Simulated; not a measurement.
## Single-point calculation of CrTe2

- system: CrTe2 (3 atoms in the cell)
- method: DFT PBE+D3(BJ), scalar-relativistic, plane waves, PAW, spin-polarised

The structure derives from a Materials Project entry. Figures and captions count atoms from 1; the log counts them from 0 in places.

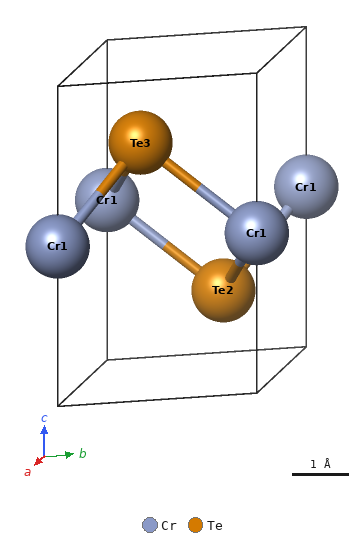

Fig. 1: The input geometry (ball-and-stick view of the cell of the calculation, seen slightly off an axis; atoms are numbered from 1 in the order of the input).

## The input
```yaml
crystal:
  lattice:
    - [3.7467471084, 0.0, 0.0]
    - [-1.8733735542, 3.2447781774, 0.0]
    - [0.0, 0.0, 5.9409774353]
  atoms:
    - { symbol: Cr, position: [0.0, 0.0, 0.5], spin: 2.85 }
    - { symbol: Te, position: [0.3333333333, 0.6666666667, 0.2381744508] }
    - { symbol: Te, position: [0.6666666667, 0.3333333333, 0.7618255492] }
basis:
  ecutwfc: 420
  ecutrho_ratio: 4
kpoints:
  mp_grid: { grid: [10, 10, 6] }
hamiltonian:
  xc: pbe
  dispersion: d3bj
scf:
  occupations: { method: fermi_dirac, width: 0.05 }
  lower_state_search: "off"
output:
  forces: true
  stress: true
  eigenvalues: true
  populations: true
  eigenstates:
    nscf_kmesh: { grid: [10, 10, 6] }
    top_band: c46
    exchange_couplings: { magnetic: [{ species: Cr }] }
magnetization:
  spin_polarized: true
checkpoint:
  read: start.run
  write: ck
  compress: false
  write_wavefunctions: false
  write_every: 100000
```

Command:
```bash
dft run input.yaml --threads 2 --pin off --max-ram 5120MiB --backend cpu --events-out ev --progress --plain --runs-dir out
```

## Log
```
Engine: dft, x86_64-unknown-linux-gnu
Pseudopotentials: kind: paw
Pseudopotential: Cr, paw, valence charge 14, recommended cutoff 420 eV (normal), Cr.paw
Pseudopotential: Te, paw, valence charge 16, recommended cutoff 420 eV (normal), Te.paw
Functional definition: PBE
  parameter kappa = 0.804
  parameter beta = 0.06672455060314922
  exchange = pbe_x(kappa = kappa, mu = beta*pi^2/3)
  correlation = pbe_c(beta = beta)
Crystal: 3 atoms, lattice volume = 72.227 Å³
Basis set: ecut = 420 eV, 1411 PW (Γ), exchange–correlation on 54×54×80 points (8 copies of the dense FFT grid, shifted against one another)
Bands: 30, of which v1, the nominal top of the filled ones, is band 23 counted from 1 (22 counted from 0)
Symmetry: 12 space group operations
Space group: P-3m1 (ITA 164), of the structure as read, at distance tolerance 4.2e-5 Å
Magnetic group: BNS 164.85 (UNI 1315), of the structure as read, at distance tolerance 4.2e-5 Å
k-points: 72 of 600
Non-local potential: Cr, projectors of the file, l = 0: 3, l = 1: 2, l = 2: 3, l = 3: 1
Non-local potential: Te, projectors of the file, l = 0: 2, l = 1: 2, l = 2: 2, l = 3: 2
PAW form: soft (Blöchl's): semilocal exchange-correlation on the pseudo side does not see the compensation charge
PAW one-centre angular grid: Cr, 590 points (default); XC on 64 Gauss nodes
PAW one-centre angular grid: Te, 590 points (default); XC on 64 Gauss nodes
Initial density: read from a saved state, or passed on in memory by an earlier SCF of this step, an earlier step, the calling program or the single point that the run made first
Starting moments: Σ|m| = 2.85 μB on 1 of 3 sites; this step starts from the density that it was given
Initial wavefunctions: pseudopotential atomic-orbital guess
Functional: x = pbe(κ = 0.804, μ = 0.2195149727645171), c = pbe(β = 0.06672455060314922)
iter 1 solved again at ethr=3.12e-7 eV; its pass at ethr=3.10e-3 eV (dr2=1.44e-4 eV) is discarded
SCF iter   1: F=—  HF=-17339.800685 eV  |F-HF|=—  |Δ(HF+E_count)|=         —  Δρ=2.26e-4 (↑2.26e-4 ↓4.34e-5)  dr2=5.47e-5  dr2_m=9.46e-6  M=2.399 μB ∫|m|=3.245 μB  β_m=0.30  ethr=3.12e-7  ⟨swp⟩=3.4  Hψ=29111  notcnv=0
preconditioner: auto → Kerker (q_TF=auto, 2.531 Å⁻¹)  [metal: Δε(μ)=0.027 eV  Ē_g=8.197 eV  σ=0.050 eV  W_gap=0.13  n_scr=22 (ndim 8)  ℏωp=18.5 eV  f_vac=0.009  D(μ)=1.35/eV (n_scr^D=2)]
spin=Collinear: Kerker preconditioning applied to the charge; magnetization (m = ρ↑ − ρ↓) channel mixes plain (no charge-response kernel on spin).
SCF iter   2: F=—  HF=-17339.800682 eV  |F-HF|=—  |Δ(HF+E_count)|=   2.85e-6  Δρ=7.18e-5 (↑6.15e-5 ↓7.18e-5)  dr2=2.46e-6  dr2_m=1.69e-6  M=2.399 μB ∫|m|=3.246 μB  β_m=0.31  ethr=1.19e-7  ⟨swp⟩=1.5  Hψ=4550  notcnv=0
SCF iter   3: F=—  HF=-17339.800683 eV  |F-HF|=—  |Δ(HF+E_count)|=   2.44e-7  Δρ=6.88e-5 (↑6.88e-5 ↓4.09e-5)  dr2=1.79e-6  dr2_m=1.72e-6  M=2.399 μB ∫|m|=3.246 μB  β_m=0.42  ethr=5.36e-9  ⟨swp⟩=2.0  Hψ=7340  notcnv=0
iter 4 did not close the SCF: its close was put off for a magnetic moment that had not settled (scf_convergence_deferred on its scf_iter line)
SCF iter   4: F=-17339.800683 eV  HF=-17339.800683 eV  |F-HF|=1.38e-8  |Δ(HF+E_count)|=   7.87e-7  Δρ=1.49e-5 (↑1.02e-5 ↓1.49e-5)  dr2=9.85e-8  dr2_m=7.65e-8  M=2.399 μB ∫|m|=3.245 μB  β_m=0.63  ethr=2.17e-10  ⟨swp⟩=4.6  Hψ=16661  notcnv=0
SCF iter   5: F=-17339.800683 eV  HF=-17339.800683 eV  |F-HF|=1.64e-9  |Δ(HF+E_count)|=   5.45e-8  Δρ=2.08e-6 (↑2.08e-6 ↓1.29e-6)  dr2=4.30e-9  dr2_m=1.33e-9  M=2.399 μB ∫|m|=3.245 μB  ethr=2.14e-10  ⟨swp⟩=2.2  Hψ=14556  notcnv=0
SCF 1 converged in 5 iterations: F = -17339.800683 eV  dr2 = 4.30e-9
  greatest PAW one-centre occupation: 1.000 electrons in one spin orbital (limit 2), on the Cr atom at site 0 (counted from 0), in its partial waves of l = 0
```

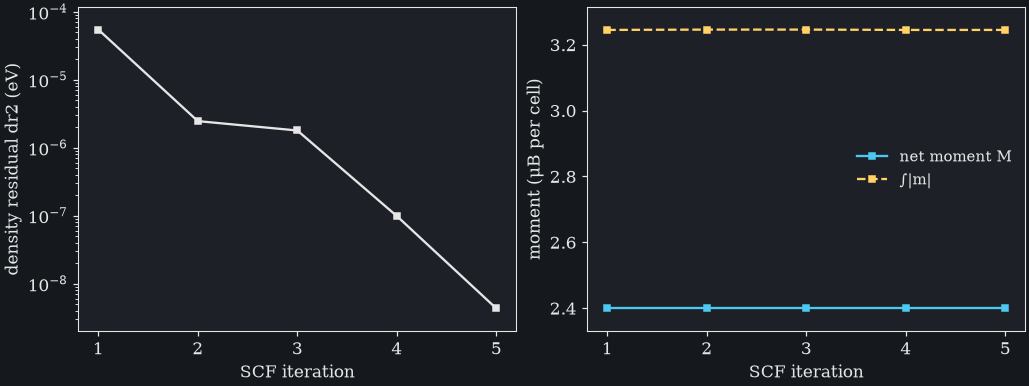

Fig. 2: Convergence of the self-consistent field: density residual dr2 and magnetic moment against the SCF iteration. The residual falls at every step. The net moment stays at 2.4 μB per cell.

```
NSCF: frozen V_eff on 72 k-points
Exchange couplings: 0 of 2 parts done
Exchange couplings: 1 of 2 parts done
Exchange couplings: 0 of 4 parts done
Exchange couplings: 1 of 4 parts done
Exchange couplings: 2 of 4 parts done
Exchange couplings: 3 of 4 parts done
SCF converged after 5 iterations
Magnetization: 2.3987 μB (24.1993 up, 21.8007 down)
Absolute magnetization: 3.2488 μB (∫|ρ↑−ρ↓|, with the PAW one-centre terms)
Spin contamination: 0.2333 ħ² per cell (⟨S²⟩ above its minimum at these occupations)
Per-site moments (μB) at R_I (Å): [(2.586512289132003, 1.0990590543005239), (-0.12843459083051267, 1.0990590543005239), (-0.12843459083051295, 1.0990590543005239)]
Free energy (F): -17339.800683 eV
Harris-Foulkes:  -17339.800683 eV  (|F-HF|=1.64e-9)
Internal energy: -17339.789371 eV  (E = F + TS)
E sigma→0 (E₀):  -17339.795027 eV
Entropy (-TS):   -0.011312 eV (-3.771 meV/atom)
Fermi energy:    11.461869 eV
--- Per-component energies (eV) ---
  E_band       = -678.804988
  E_kinetic    = 705.522185
  E_local      = -4060.265689  (includes V_loc(G=0)·N_el)
  E_nonlocal   = -537.363341
  E_hartree    = 2302.146857
  E_xc         = -388.233772
  E_vxc        = -386.441719  (∫ρ·V_xc dr)
  E_paw        = -10523.332635  (= ΣΔE_a)
  E_vpaw       = -1004.552578  (= ΣTr[D̂ρ^β])
  E_aug_tail   = 0.000011  (compensation charges beyond the density's cutoff)
  E_ewald      = -4836.624487
  E_disp       = -1.638501  (pairwise vdW)
  E_smearing   = -0.011312  (= −TS)
  E_closure    = 0.000000  (closes the sum)
  Σ components = -17339.800683   (vs F -17339.800683, Δ=0.00e0)
--- Forces (eV/Å), atoms counted from 1 ---
  atom   1  Cr     0.00000000     0.00000000     0.00000000
  atom   2  Te     0.00000000    -0.00000000    -0.00533773
  atom   3  Te     0.00000000     0.00000000     0.00533773
  max |Σ_I F_I| component: 2.31e-18 eV/Å
--- Stress (GPa, compression-positive) ---
        0.032126      -0.000000       0.000000
       -0.000000       0.032126       0.000000
        0.000000       0.000000      -0.017396
  P = ⅓ Tr σ = 0.0156 GPa (0.156 kbar)
--- Band table (eV; the first three rows and the last of 144) ---
  k-point 0 ↑: bands = ["-60.9361", "-32.3133", "-32.3133", "-32.3095", "-25.1300", "-25.1300", "-25.1218", "-25.1218", "-25.1130", "-25.1130", "-25.1084", "-25.1065", "-25.1065", "-25.1057", "-1.3898", "0.8442", "5.7805", "8.9574", "8.9574", "10.2633", "10.2633", "10.4040", "12.7192", "12.7192", "13.1955", "13.9677", "13.9677", "16.4131", "18.1879", "18.9831"]
  k-point 1 ↑: bands = ["-60.9361", "-32.3133", "-32.3133", "-32.3095", "-25.1293", "-25.1293", "-25.1222", "-25.1222", "-25.1128", "-25.1128", "-25.1083", "-25.1070", "-25.1070", "-25.1059", "-1.2918", "0.5982", "6.2006", "8.9751", "8.9751", "10.2600", "10.2600", "10.3237", "12.5733", "12.5733", "12.6118", "14.1505", "14.1505", "16.5226", "18.5878", "18.8757"]
  k-point 2 ↑: bands = ["-60.9360", "-32.3133", "-32.3133", "-32.3095", "-25.1276", "-25.1276", "-25.1233", "-25.1233", "-25.1123", "-25.1123", "-25.1081", "-25.1081", "-25.1080", "-25.1062", "-1.0075", "0.0607", "7.2266", "9.0119", "9.0119", "9.8950", "10.2535", "10.2535", "11.6680", "12.3443", "12.3443", "14.4635", "14.4635", "16.8156", "18.6493", "18.6539"]
  k-point 71 ↓: bands = ["-58.2438", "-29.7112", "-29.6483", "-29.6464", "-25.1558", "-25.1526", "-25.1520", "-25.1513", "-25.1437", "-25.1433", "-25.1425", "-25.1409", "-25.1296", "-25.1291", "0.8869", "0.9387", "6.8930", "6.9442", "7.8954", "8.1139", "10.2295", "10.3312", "13.0742", "13.2743", "13.4326", "14.5647", "14.9653", "17.7258", "17.8505", "18.7726"]
--- Löwdin populations: 3 sites ---
  site symbol       q [e]    m [muB]
     0     Cr     13.6948     2.8767
     1     Te     16.0582    -0.2462
     2     Te     16.0582    -0.2462
  spilling = 0.004104 (of n_electrons = 46.000000)
```

## File populations.tsv
```
# site	symbol	l	j	q_up	q_dn
# orbitals = lowdin
# n_electrons = 46.000000
# spilling = 0.004104
0	Cr	0_3S	-	0.996763	0.997080
0	Cr	0_4S	-	0.319630	0.260523
0	Cr	1_3P	-	2.997553	2.998279
0	Cr	2_3D	-	3.971803	1.153210
1	Te	0_5S	-	0.919043	0.914275
1	Te	1_5P	-	1.987600	2.239114
1	Te	2_4D	-	4.999346	4.998808
2	Te	0_5S	-	0.919043	0.914275
2	Te	1_5P	-	1.987600	2.239114
2	Te	2_4D	-	4.999346	4.998808
```

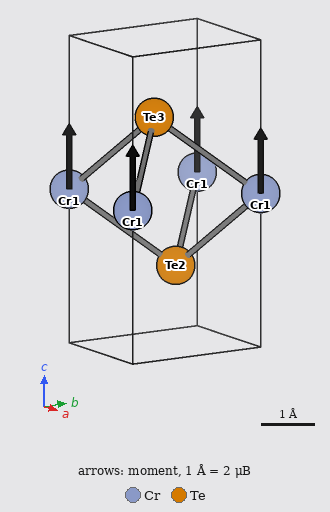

Fig. 3: Magnetic moments of the sites as black arrows (ball-and-stick view of the cell of the calculation, seen slightly off an axis; atoms are numbered from 1 in the order of the input); small moments hardly show. The run is collinear, so the axis drawn is arbitrary. Site moments: Cr1 (2.59 μB); Te2, Te3 (−0.13 μB). They are counted near the atoms and needn't add up to the moment of the cell.

## Results in brief

- outcome: converged
- space group (tolerance 0.01 Å): P-3m1 (164)
- electrons treated: 46
- free energy: −17339.8007 eV
- Fermi energy: 11.462 eV
- gap on the k-point mesh: none (metallic)
- net moment of the cell: 2.40 μB
- integrated absolute moment: 3.25 μB
- pressure: 0.02 GPa
- largest force (length of the vector): 0.005 eV/Å
- hardware: 2 threads of Intel Xeon @ 2.90GHz (Ice Lake), 32 GiB of memory available, shared host
- wall time: 3.2 min (CPU time 6.3 min)
- peak memory: 1.9 GiB

## Notes

The program warns: the state was not tested for a lower one.
